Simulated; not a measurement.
# HfS2 (P-3m1): modes against uniaxial strain along c

Aim: how do the optical modes of HfS2 (P-3m1) shift and split under this strain?

Method: DFT PBE+D3(BJ), scalar-relativistic, plane waves, PAW; PAW set soft_1.

## (1) The starting structure

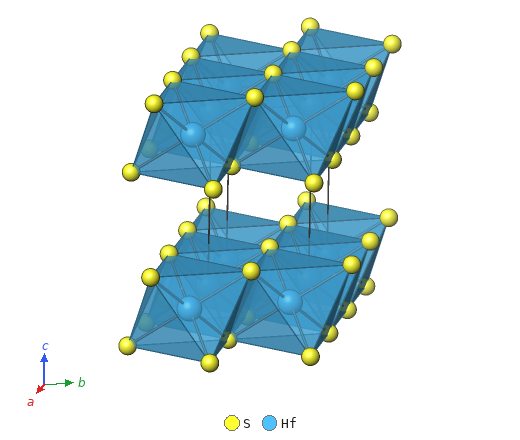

The cell as given, slightly off an axis (sulfur yellow, hafnium blue). 2×1×1 cells are drawn. Some periodic images of atoms are drawn too.

## (2) Bringing the structure to rest

Harmonic phonons are second derivatives at a point where the forces vanish, and they are wanted at zero stress, so atoms and cell are relaxed first.

input.yaml

```yaml
crystal:
  lattice:
    - [3.63966418, 0.0, 0.0]
    - [-1.81983209, 3.1520416411, 0.0]
    - [0.0, 0.0, 6.05556247]
  atoms:
    - { symbol: S, position: [0.66666667, 0.33333333, 0.76395205] }
    - { symbol: S, position: [0.33333333, 0.66666667, 0.23604795] }
    - { symbol: Hf, position: [0.0, 0.0, 0.0] }
kpoints:
  mp_grid: { grid: [9, 9, 6] }
hamiltonian:
  xc: pbe
  dispersion: d3bj
  pseudopotentials: { kind: paw, paw: { folder: soft_1 } }
scf:
  occupations: { method: gaussian, width: 0.02 }
output:
  forces: true
  stress: true
  eigenvalues: true
relax:
  adjacent_minimum: "off"
  f_tol: 0.005
  max_steps: 80
  cell: { stress_tol: 0.05 }
```

Launch:

```
> dft run input.yaml --threads 4 --pin off --max-ram 10240MiB --backend cpu --events-out ev --progress --plain --runs-dir out
```

Numbers of over 12 decimals in the logs are rounded to 6 here.

Output:

```text
Engine: dft, aarch64-unknown-linux-gnu
Pseudopotentials: kind: paw
Pseudopotential: S, paw, valence charge 6, recommended cutoff 420 eV (normal), soft_1/S.paw
Pseudopotential: Hf, paw, valence charge 26, recommended cutoff 420 eV (normal), soft_1/Hf.paw
Functional definition: PBE
  parameter kappa = 0.804
  parameter beta = 0.066725
  exchange = pbe_x(kappa = kappa, mu = beta*pi^2/3)
  correlation = pbe_c(beta = beta)
Crystal: 3 atoms, lattice volume = 69.472 Å³
Basis set: ecut = 420 eV, 1317 PW (Γ), exchange–correlation on 50×50×90 points (8 copies of the dense FFT grid, shifted against one another)
Bands: 23, of which v1, the nominal top of the filled ones, is band 19 counted from 1 (18 counted from 0)
Symmetry: 12 space group operations
Space group: P-3m1 (ITA 164), of the structure as read, at distance tolerance 4.1e-5 Å
k-points: 62 of 486
Non-local potential: S, projectors of the file, l = 0: 2, l = 1: 2, l = 2: 1
Non-local potential: Hf, projectors of the file, l = 0: 3, l = 1: 2, l = 2: 2, l = 3: 3
PAW form: soft (Blöchl's): semilocal exchange-correlation on the pseudo side does not see the compensation charge
PAW one-centre angular grid: S, 110 points (default); XC on 64 Gauss nodes
PAW one-centre angular grid: Hf, 590 points (default); XC on 64 Gauss nodes
Initial density: superposition of atomic densities (chi_scale 0.1, normalization cell, long waves kept (reshape's long-wave potential 0.09 eV rms))
Initial wavefunctions: pseudopotential atomic-orbital guess
Functional: x = pbe(κ = 0.804, μ = 0.219515), c = pbe(β = 0.066725)
SCF iter   1: F=—  HF=-17533.436944 eV  |F-HF|=—  |Δ(HF+E_count)|=         —  Δρ=5.77e-2  dr2=6.59e0  ethr=3.10e-3  ⟨swp⟩=6.3  Hψ=6768  notcnv=0
preconditioner: auto → Resta (q_TF=auto, 2.467 Å⁻¹)  ε∞=4.9  [insulator: Δε(μ)=0.683 eV  Ē_g=12.367 eV  σ=0.020 eV  W_gap=1.00  n_scr=22 (ndim 8)  ℏωp=24.4 eV  f_vac=0.057  D(μ)=0.00/eV (n_scr^D=0)  ε∞_Penn≈4.9]
SCF iter   2: F=—  HF=-17532.162365 eV  |F-HF|=—  |Δ(HF+E_count)|=    1.27e0  Δρ=2.33e-2  dr2=6.24e-1  ethr=3.10e-3  ⟨swp⟩=3.2  Hψ=3437  notcnv=0
SCF iter   3: F=—  HF=-17531.998888 eV  |F-HF|=—  |Δ(HF+E_count)|=   1.63e-1  Δρ=1.14e-2  dr2=1.30e-1  ethr=1.64e-3  ⟨swp⟩=2.0  Hψ=2601  notcnv=0
SCF iter   4: F=—  HF=-17531.974365 eV  |F-HF|=—  |Δ(HF+E_count)|=   2.45e-2  Δρ=5.39e-3  dr2=2.11e-2  ethr=3.41e-4  ⟨swp⟩=2.7  Hψ=2904  notcnv=0
SCF iter   5: F=—  HF=-17531.976034 eV  |F-HF|=—  |Δ(HF+E_count)|=   1.67e-3  Δρ=1.81e-3  dr2=2.73e-3  ethr=5.56e-5  ⟨swp⟩=2.0  Hψ=2586  notcnv=0
SCF iter   6: F=—  HF=-17531.977728 eV  |F-HF|=—  |Δ(HF+E_count)|=   1.69e-3  Δρ=4.56e-4  dr2=1.97e-4  ethr=7.18e-6  ⟨swp⟩=2.0  Hψ=2603  notcnv=0
SCF iter   7: F=—  HF=-17531.978086 eV  |F-HF|=—  |Δ(HF+E_count)|=   3.57e-4  Δρ=1.19e-4  dr2=1.97e-5  ethr=5.18e-7  ⟨swp⟩=2.0  Hψ=2669  notcnv=0
SCF iter   8: F=—  HF=-17531.978123 eV  |F-HF|=—  |Δ(HF+E_count)|=   3.70e-5  Δρ=2.99e-5  dr2=6.97e-7  ethr=5.18e-8  ⟨swp⟩=2.1  Hψ=2367  notcnv=0
SCF iter   9: F=-17531.978125 eV  HF=-17531.978124 eV  |F-HF|=1.72e-7  |Δ(HF+E_count)|=   1.80e-6  Δρ=8.92e-6  dr2=7.57e-8  ethr=2.63e-10  ⟨swp⟩=8.5  Hψ=8146  notcnv=0
SCF 1 converged in 9 iterations: F = -17531.978125 eV  dr2 = 7.57e-8
  greatest PAW one-centre occupation: 0.999 electrons in one spin orbital (limit 2), on the Hf atom at site 2 (counted from 0), in its partial waves of l = 0
relax step   1: F+E_penalty+E_count = -17531.97812464 eV  Δ(F+E_penalty+E_count) = +0.000e0 eV  max|allowed force component| = 2.308e-1 eV/Å  Δτ_max = 0.0000 Å  P = -0.506 GPa  Ω = 69.472 Å³  (9 SCF iters, dr2 threshold 1.00e-7 eV, accepted)
Crystal: 3 atoms, lattice volume = 63.666 Å³
Basis set: ecut = 420 eV, 1237 PW (Γ), exchange–correlation on 50×50×90 points (8 copies of the dense FFT grid, shifted against one another)
Initial density: handed on by an earlier stage of this run
Initial wavefunctions: those handed on with the density
iter 1 solved again at ethr=5.22e-4 eV; its pass at ethr=3.10e-3 eV (dr2=1.98e-1 eV) is discarded
SCF iter   1: F=—  HF=-17532.015047 eV  |F-HF|=—  |Δ(HF+E_count)|=         —  Δρ=9.49e-3  dr2=2.04e-1  ethr=5.22e-4  ⟨swp⟩=1.1  Hψ=8814  notcnv=0
preconditioner: auto → Resta (q_TF=auto, 2.503 Å⁻¹)  ε∞=5.7  [insulator: Δε(μ)=0.576 eV  Ē_g=11.785 eV  σ=0.020 eV  W_gap=1.00  n_scr=22 (ndim 8)  ℏωp=25.5 eV  f_vac=0.026  D(μ)=0.00/eV (n_scr^D=0)  ε∞_Penn≈5.7]
SCF iter   2: F=—  HF=-17531.976034 eV  |F-HF|=—  |Δ(HF+E_count)|=   3.90e-2  Δρ=4.32e-3  dr2=2.34e-2  ethr=5.22e-4  ⟨swp⟩=2.7  Hψ=2080  notcnv=0
SCF iter   3: F=—  HF=-17531.970794 eV  |F-HF|=—  |Δ(HF+E_count)|=   5.24e-3  Δρ=1.75e-3  dr2=4.18e-3  ethr=6.17e-5  ⟨swp⟩=2.1  Hψ=2569  notcnv=0
SCF iter   4: F=—  HF=-17531.970134 eV  |F-HF|=—  |Δ(HF+E_count)|=   6.59e-4  Δρ=1.06e-3  dr2=8.77e-4  ethr=1.10e-5  ⟨swp⟩=2.0  Hψ=2829  notcnv=0
SCF iter   5: F=—  HF=-17531.970002 eV  |F-HF|=—  |Δ(HF+E_count)|=   1.32e-4  Δρ=4.17e-4  dr2=1.28e-4  ethr=2.31e-6  ⟨swp⟩=2.0  Hψ=2343  notcnv=0
SCF iter   6: F=—  HF=-17531.970098 eV  |F-HF|=—  |Δ(HF+E_count)|=   9.59e-5  Δρ=1.09e-4  dr2=7.27e-6  ethr=3.37e-7  ⟨swp⟩=2.0  Hψ=2192  notcnv=0
SCF iter   7: F=—  HF=-17531.970108 eV  |F-HF|=—  |Δ(HF+E_count)|=   1.08e-5  Δρ=1.84e-5  dr2=3.10e-7  ethr=1.91e-8  ⟨swp⟩=2.0  Hψ=2529  notcnv=0
SCF iter   8: F=-17531.970109 eV  HF=-17531.970109 eV  |F-HF|=4.32e-8  |Δ(HF+E_count)|=   5.69e-7  Δρ=5.88e-6  dr2=3.31e-8  ethr=7.89e-10  ⟨swp⟩=6.7  Hψ=7184  notcnv=0
SCF 2 converged in 8 iterations: F = -17531.970109 eV  dr2 = 3.31e-8
relax step   2: F+E_penalty+E_count = -17531.97010902 eV  Δ(F+E_penalty+E_count) = +8.016e-3 eV  max|allowed force component| = 4.973e-1 eV/Å  Δτ_max = 0.1477 Å  P = -0.525 GPa  Ω = 63.666 Å³  energy of the carried Pulay correction = +1.219e-3 eV  (8 SCF iters, dr2 threshold 3.00e-7 eV, rejected (line search))
Crystal: 3 atoms, lattice volume = 67.248 Å³
Basis set: ecut = 420 eV, 1303 PW (Γ), exchange–correlation on 50×50×90 points (8 copies of the dense FFT grid, shifted against one another)
iter 1 solved again at ethr=1.98e-4 eV; its pass at ethr=3.10e-3 eV (dr2=7.51e-2 eV) is discarded
SCF iter   1: F=—  HF=-17532.017686 eV  |F-HF|=—  |Δ(HF+E_count)|=         —  Δρ=5.83e-3  dr2=7.95e-2  ethr=1.98e-4  ⟨swp⟩=1.6  Hψ=8899  notcnv=0
preconditioner: auto → Resta (q_TF=auto, 2.481 Å⁻¹)  ε∞=5.5  [insulator: Δε(μ)=1.135 eV  Ē_g=11.723 eV  σ=0.020 eV  W_gap=1.00  n_scr=22 (ndim 8)  ℏωp=24.8 eV  f_vac=0.090  D(μ)=0.00/eV (n_scr^D=0)  ε∞_Penn≈5.5]
SCF iter   2: F=—  HF=-17532.001789 eV  |F-HF|=—  |Δ(HF+E_count)|=   1.59e-2  Δρ=2.82e-3  dr2=1.19e-2  ethr=1.98e-4  ⟨swp⟩=2.5  Hψ=2048  notcnv=0
[...]
SCF iter   8: F=—  HF=-17531.999018 eV  |F-HF|=—  |Δ(HF+E_count)|=   3.24e-7  Δρ=3.83e-6  dr2=1.53e-8  ethr=3.68e-10  ⟨swp⟩=2.3  Hψ=2561  notcnv=0
SCF iter   9: F=—  HF=-17531.999018 eV  |F-HF|=—  |Δ(HF+E_count)|=   3.74e-8  Δρ=1.14e-6  dr2=1.42e-9  ethr=4.02e-11  ⟨swp⟩=2.0  Hψ=2507  notcnv=0
SCF iter  10: F=—  HF=-17531.999018 eV  |F-HF|=—  |Δ(HF+E_count)|=   3.83e-9  Δρ=3.05e-7  dr2=9.36e-11  ethr=3.73e-12  ⟨swp⟩=2.4  Hψ=2477  notcnv=0
SCF iter  11: F=-17531.999018 eV  HF=-17531.999018 eV  |F-HF|=0.00e0  |Δ(HF+E_count)|=  2.11e-10  Δρ=5.57e-8  dr2=3.30e-12  ethr=1.00e-12  ⟨swp⟩=7.5  Hψ=7803  notcnv=0
the search or the solves at the SCF's close seem to have found levels that the self-consistency loop had missed (the run counts 1). By its estimate they hold under 1e-12 electrons; where the run keeps them, the occupations were computed again with them
SCF 3 converged in 11 iterations: F = -17531.999018 eV  dr2 = 3.30e-12
relax step   3: F+E_penalty+E_count = -17531.99901768 eV  Δ(F+E_penalty+E_count) = -2.089e-2 eV  max|allowed force component| = 3.848e-2 eV/Å  Δτ_max = 0.0520 Å  P = -0.484 GPa  Ω = 67.248 Å³  energy of the carried Pulay correction = +4.548e-4 eV  (11 SCF iters, accepted)
[...]
relax step   4: F+E_penalty+E_count = -17532.00677738 eV  Δ(F+E_penalty+E_count) = -7.760e-3 eV  max|allowed force component| = 2.301e-2 eV/Å  Δτ_max = 0.0441 Å  P = -0.040 GPa  Ω = 65.146 Å³  energy of the carried Pulay correction = +8.986e-4 eV  (7 SCF iters, dr2 threshold 3.00e-7 eV, accepted)
[...]
relax step   5: F+E_penalty+E_count = -17532.00715063 eV  Δ(F+E_penalty+E_count) = -3.733e-4 eV  max|allowed force component| = 4.462e-3 eV/Å  Δτ_max = 0.0017 Å  P = -0.080 GPa  Ω = 65.076 Å³  energy of the carried Pulay correction = +9.135e-4 eV  (5 SCF iters, dr2 threshold 2.98e-7 eV, accepted)
[...]
relax step   6: F+E_penalty+E_count = -17532.00714510 eV  Δ(F+E_penalty+E_count) = +5.531e-6 eV  max|allowed force component| = 2.363e-2 eV/Å  Δτ_max = 0.0001 Å  P = +0.159 GPa  Ω = 64.927 Å³  energy of the carried Pulay correction = +9.456e-4 eV  (6 SCF iters, dr2 threshold 1.94e-8 eV, rejected (line search))
[...]
relax step   7: F+E_penalty+E_count = -17532.00718245 eV  Δ(F+E_penalty+E_count) = -3.182e-5 eV  max|allowed force component| = 4.887e-4 eV/Å  Δτ_max = 0.0007 Å  P = -0.010 GPa  Ω = 65.006 Å³  energy of the carried Pulay correction = +9.285e-4 eV  (8 SCF iters, accepted)
Basis set: ecut = 420 eV, 1243 PW (Γ), exchange–correlation on 50×50×80 points (8 copies of the dense FFT grid, shifted against one another)
Initial wavefunctions: pseudopotential atomic-orbital guess (no wavefunctions were taken with the density)
iter 1 solved again at ethr=1.01e-6 eV; its pass at ethr=3.10e-3 eV (dr2=3.83e-4 eV) is discarded
SCF iter   1: F=—  HF=-17532.006422 eV  |F-HF|=—  |Δ(HF+E_count)|=         —  Δρ=5.43e-5  dr2=2.89e-7  ethr=1.01e-6  ⟨swp⟩=3.5  Hψ=10892  notcnv=0
eigensolver tolerance schedule: the retry pair's looser diagonalisation over-reported the residual by 1321.90 of it (diagonalisation noise at 0.75 of the residual, at the tolerance the schedule requests for it); recorded, not acted on — ethr = c·dr2/N_el stays at c = 1.0e-1
preconditioner: auto → Resta (q_TF=auto, 2.495 Å⁻¹)  ε∞=5.6  [insulator: Δε(μ)=0.887 eV  Ē_g=11.758 eV  σ=0.020 eV  W_gap=1.00  n_scr=22 (ndim 8)  ℏωp=25.2 eV  f_vac=0.046  D(μ)=0.00/eV (n_scr^D=0)  ε∞_Penn≈5.6]
SCF iter   2: F=—  HF=-17532.006475 eV  |F-HF|=—  |Δ(HF+E_count)|=   5.23e-5  Δρ=4.37e-5  dr2=6.58e-7  ethr=7.61e-10  ⟨swp⟩=3.2  Hψ=3616  notcnv=0
SCF iter   3: F=—  HF=-17532.006475 eV  |F-HF|=—  |Δ(HF+E_count)|=   1.79e-8  Δρ=2.12e-5  dr2=9.07e-8  ethr=7.61e-10  ⟨swp⟩=2.0  Hψ=2557  notcnv=0
SCF iter   4: F=—  HF=-17532.006475 eV  |F-HF|=—  |Δ(HF+E_count)|=   8.77e-8  Δρ=6.42e-6  dr2=1.22e-8  ethr=2.39e-10  ⟨swp⟩=2.0  Hψ=2269  notcnv=0
SCF iter   5: F=—  HF=-17532.006475 eV  |F-HF|=—  |Δ(HF+E_count)|=   8.80e-9  Δρ=1.22e-6  dr2=3.15e-10  ethr=3.20e-11  ⟨swp⟩=2.0  Hψ=2478  notcnv=0
SCF iter   6: F=—  HF=-17532.006475 eV  |F-HF|=—  |Δ(HF+E_count)|=  7.24e-10  Δρ=3.92e-7  dr2=6.32e-11  ethr=1.00e-12  ⟨swp⟩=2.2  Hψ=2619  notcnv=0
SCF iter   7: F=-17532.006475 eV  HF=-17532.006475 eV  |F-HF|=3.64e-12  |Δ(HF+E_count)|=  7.28e-12  Δρ=1.06e-7  dr2=6.87e-12  ethr=1.00e-12  ⟨swp⟩=7.0  Hψ=7469  notcnv=0
SCF 8 converged in 7 iterations: F = -17532.006475 eV  dr2 = 6.87e-12
relax step   8: F+E_penalty+E_count = -17532.00647466 eV  Δ(F+E_penalty+E_count) = +7.078e-4 eV  max|allowed force component| = 9.804e-4 eV/Å  Δτ_max = 0.0000 Å  P = -0.018 GPa  Ω = 65.006 Å³  stress off target by 2.17e-2 GPa  SCF on the basis re-selected at this cell (its energy is not comparable with the rows above)  (7 SCF iters)
basis re-selected at this cell: Δ(F+E_penalty+E_count) = +7.078e-4 eV, ΔP = -0.008 GPa vs the last step (what re-selecting the basis moved, of the pressure what is left beyond the Pulay correction that the steps carried, after the strain that the cell walked since its last selection, with what the two solves' SCF thresholds leave and, on support functions, any second-order correction that the steps lacked; it is no measure of the basis error at this ecutwfc). The dense FFT grid was sized anew with the basis: this SCF ran on 25×25×40 points, the steps before it on 25×25×45, so part of this shift can come from that change (see relax.cell in the input reference). [rest of the remark cut]
SCF converged after 7 iterations
Free energy (F): -17532.006475 eV
Harris-Foulkes:  -17532.006475 eV  (|F-HF|=3.64e-12)
Internal energy: -17532.006475 eV  (E = F + TS)
E sigma→0 (E₀):  -17532.006475 eV
Fermi energy:    9.491177 eV
--- Per-component energies (eV) ---
  E_band       = -214.016150
  E_kinetic    = 617.047717
  E_local      = -9293.446646  (includes V_loc(G=0)·N_el)
  E_nonlocal   = 130.110112
  E_hartree    = 4415.686797
  E_xc         = -444.268882
  E_vxc        = -420.077336  (∫ρ·V_xc dr)
  E_paw        = -8914.901037  (= ΣΔE_a)
  E_vpaw       = -79.023688  (= ΣTr[D̂ρ^β])
  E_aug_tail   = 0.000080  (compensation charges beyond the density's cutoff)
  E_ewald      = -4041.213002
  E_disp       = -1.021616  (pairwise vdW)
  E_smearing   = -0.000000  (= −TS)
  E_closure    = 0.000000  (closes the sum)
  Σ components = -17532.006475   (vs F -17532.006475, Δ=0.00e0)
--- Forces (eV/Å), atoms counted from 1 ---
  atom   1  S     -0.00000000    -0.00000000    -0.00098039
  atom   2  S     -0.00000000     0.00000000     0.00098039
  atom   3  Hf    -0.00000000     0.00000000     0.00000000
  max |Σ_I F_I| component: 1.85e-17 eV/Å
--- Stress (GPa, compression-positive) ---
       -0.015811       0.000000       0.000000
        0.000000      -0.015811      -0.000000
        0.000000      -0.000000      -0.021719
  P = ⅓ Tr σ = -0.0178 GPa (-0.178 kbar)
--- Band table (eV; the first three rows and the last of 62) ---
  k-point 0: bands = [... 15 lower, 6.1431, 8.8734, 8.8734, 9.0483, 10.9012, 10.9012, 11.4545, 14.2106]
  k-point 1: bands = [... 15 lower, 6.1564, 8.5455, 8.8278, 8.8278, 10.8873, 10.8873, 11.5921, 14.3353]
  k-point 2: bands = [... 15 lower, 6.1839, 7.5685, 8.7386, 8.7386, 10.8591, 10.8591, 11.7255, 14.6052]
  k-point 61: bands = [... 15 lower, 5.1992, 6.5851, 7.0874, 7.0874, 11.7548, 12.2028, 12.2028, 15.2754]
--- Relaxed structure (7 steps of the walk, 5 accepted, 1 SCFs on fresh bases) ---
  F+E_penalty+E_count = -17532.00647466 eV   max|allowed force component| = 9.804e-4 eV/Å   (the final SCF, on the basis selected at the relaxed cell)
  cell:  # Å, volume = 65.0064 Å³
    - [3.606457, 0, -1.510918106700739e-17]
    - [-1.803228, 3.123283, 7.554590533503692e-18]
    - [-2.513819553048891e-17, 0, 5.771175]
  atoms:
    - { symbol: S, position: [0.666667, 0.333333, 0.747681] }
    - { symbol: S, position: [0.333333, 0.666667, 0.252319] }
    - { symbol: Hf, position: [0, 0, 3.8195702646854915e-19] }
```

It took 12 s on 4 threads of Arm Neoverse V2, shared host; peak memory 0.43 GiB.

Relaxation path:

| step | energy less that of the first step (eV) | largest force component (eV/Å) | pressure (GPa) | volume (Å³) |
| --- | --- | --- | --- | --- |
| 1 | 0.0000 | 0.2308 | -0.51 | 69.47 |
| 2 | 0.0080 | 0.4973 | -0.52 | 63.67 |
| 3 | -0.0209 | 0.0385 | -0.48 | 67.25 |
| 4 | -0.0287 | 0.0230 | -0.04 | 65.15 |
| 5 | -0.0290 | 0.0045 | -0.08 | 65.08 |
| 6 | -0.0290 | 0.0236 | 0.16 | 64.93 |
| 7 | -0.0291 | 0.0005 | -0.01 | 65.01 |
| 8* | -0.0283 | 0.0010 | -0.02 | 65.01 |

Relaxation steps marked * repeat the geometry before them on a plane-wave basis chosen anew for their cell, so energy and pressure can jump there. Relaxation steps 2, 6 were tried and not accepted.

Forces are held to the 12 operations that the run works with; a distortion that breaks them can't arise in this run.

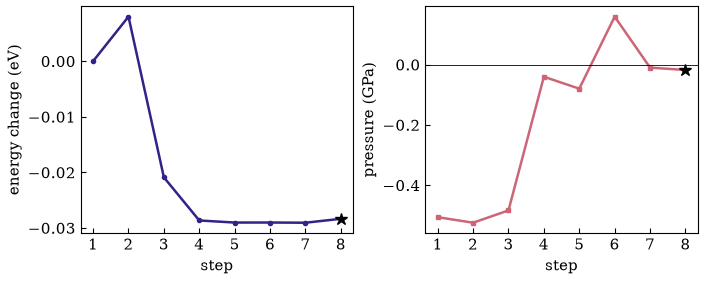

Energy and pressure along the relaxation. Stars mark steps on a basis chosen anew.

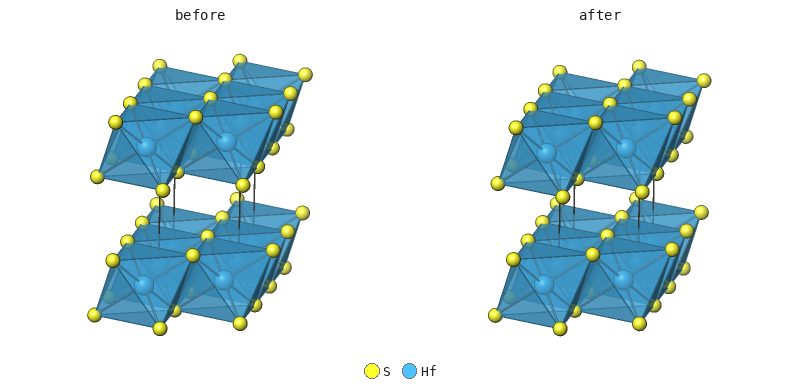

Before and after, at one scale.

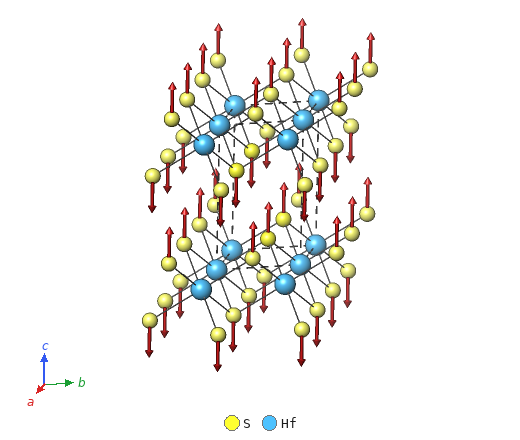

Displacements in the relaxation, exaggerated, measured against the changing cell; the longest in the cell stands for 0.09 Å. 2×1×1 cells are drawn. Some periodic images of atoms are drawn too.

| conventional cell, symmetrised | before | after | change |
| --- | --- | --- | --- |
| a (Å) | 3.640 | 3.606 | -0.9 % |
| b (Å) | 3.640 | 3.606 | -0.9 % |
| c (Å) | 6.056 | 5.771 | -4.7 % |
| volume (Å³/atom) | 23.16 | 21.67 | -6.4 % |

The atoms that moved most (Å, as changes of fractional coordinates times the final cell):

| atom | dx | dy | dz | length |
| --- | --- | --- | --- | --- |
| S2 | 0.000 | 0.000 | 0.094 | 0.094 |
| S1 | 0.000 | 0.000 | -0.094 | 0.094 |

The relaxed structure:

```cif
data_structure
_symmetry_space_group_name_H-M 'P 1'
_symmetry_Int_Tables_number 1
_cell_length_a 3.6065
_cell_length_b 3.6065
_cell_length_c 5.7712
_cell_angle_alpha 90.000
_cell_angle_beta 90.000
_cell_angle_gamma 120.000
_cell_volume 65.01
loop_
_atom_site_label
_atom_site_type_symbol
_atom_site_fract_x
_atom_site_fract_y
_atom_site_fract_z
_atom_site_occupancy
S1 S 0.66667 0.33333 0.74768 1
S2 S 0.33333 0.66667 0.25232 1
Hf3 Hf 0.00000 0.00000 0.00000 1
```

This step gave:

```yaml
pressure: -0.01778 GPa
gap_on_the_k_mesh: 0.8865 eV
volume_per_atom: 21.67 Å³
```

In this step the volume went from 23.16 to 21.67 Å³/atom.

## (3) Tight relaxation

A first tight relaxation and response on 9×9×6 k points, not shown, drew a warning on the mesh, so the tight relaxation is repeated on 12×12×8 points.

input.yaml, the sections that differ from step 2:

```yaml
crystal:
  lattice:
    - [3.6060426094, 0.0, 0.0]
    - [-1.8030213047, 3.1229245068, 0.0]
    - [0.0, 0.0, 5.7679269938]
  atoms:
    - { symbol: S, position: [0.6666666667, 0.3333333333, 0.747524235] }
    - { symbol: S, position: [0.3333333333, 0.6666666667, 0.252475765] }
    - { symbol: Hf, position: [0.0, 0.0, 0.0] }
kpoints:
  mp_grid: { grid: [12, 12, 8] }
scf:
  occupations: { method: fixed }
relax:
  adjacent_minimum: "off"
  f_tol: 0.001
  max_steps: 60
  cell: { stress_tol: 0.01 }
# hamiltonian, output: as in step 2
```

Output:

```text
[...]
Crystal: 3 atoms, lattice volume = 64.955 Å³
Basis set: ecut = 420 eV, 1243 PW (Γ), exchange–correlation on 50×50×80 points (8 copies of the dense FFT grid, shifted against one another)
Bands: 23, of which v1, the nominal top of the filled ones, is band 19 counted from 1 (18 counted from 0)
Symmetry: 12 space group operations
[...]
k-points: 131 of 1152
[...]
k-point 130: bands = [... 15 lower, 5.2139, 6.5956, 7.1013, 7.1013, 11.7722, 12.2165, 12.2165, 15.2941]
--- Relaxed structure (3 steps of the walk, 2 accepted, 1 SCFs on fresh bases) ---
[...]
cell:  # Å, volume = 64.9439 Å³
    - [3.605677, 0, 0]
    - [-1.802838, 3.122608, 0]
    - [0, 0.0, 5.768115]
  atoms:
    - { symbol: S, position: [0.666667, 0.333333, 0.747481] }
    - { symbol: S, position: [0.333333, 0.666667, 0.252519] }
    - { symbol: Hf, position: [0, 0, 0.0] }
[key lines of the parts left out:]
SCF converged after 10 iterations
Free energy (F): -17532.007286 eV
Fermi energy:    9.065483 eV
P = ⅓ Tr σ = 0.0002 GPa (0.002 kbar)
```

The job ended after 10 s (4 threads; peak memory 0.47 GiB; 39 s of CPU time).

Little changed from the start: no atom moved by 0.005 Å and no cell edge by 0.1 %.

This step gave:

```yaml
pressure: 2.10e-4 GPa
gap_on_the_k_mesh: 0.8493 eV
volume_per_atom: 21.65 Å³
```

The largest force component left is 0.064 meV/Å and the pressure is 0.000 GPa, within the tolerances set. The cell now holds 21.65 Å³/atom.

[end of part 1 of 3]

[Logs are printed without paths, hosts, clocks, repeated set-up lines and the standing remarks that a program may print on its own settings, such as how far it seeks lower states.]

[Hosts, paths, dates, database ids (printed as entryN), source tags and the programs' standing remarks are cut or masked in the printed files.]
